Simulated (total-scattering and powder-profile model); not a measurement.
# V₂CuO₆ on a powder diffractometer, simulated

V₂CuO₆ (space group P1̄, No. 2); a = 3.654 Å, b = 4.968 Å, c = 6.796 Å, α = 76.7°, β = 85.4° and γ = 74.0° (computed by DFT). The scan is simulated, not measured: kinematic lines for Cu Kα₁ and Kα₂ radiation, an instrument's peak width, crystallites of 25 nm, a background and counting noise; each point is the mean of five steps.

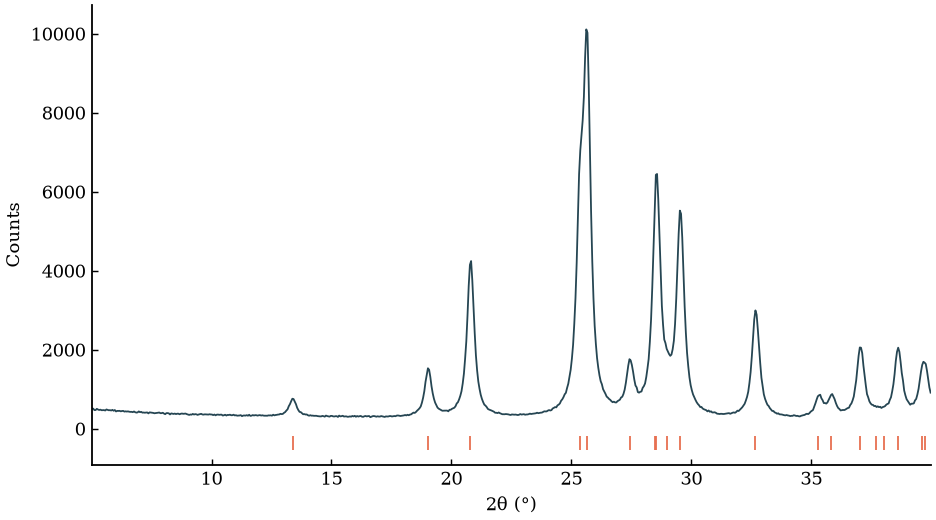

The ticks mark the lines that reach 0.4 % of the strongest. Of the 17 that reach 3 % of the strongest, 13 form maxima of their own and four merge with neighbours. The highest peak, at 25.64°, is (011̄) with d = 3.473 Å. Kα₂ sets a second peak of half the height beside each line, 0.10° higher for (020) at 38.6°, where a line is 0.35° wide, so that the two merge.
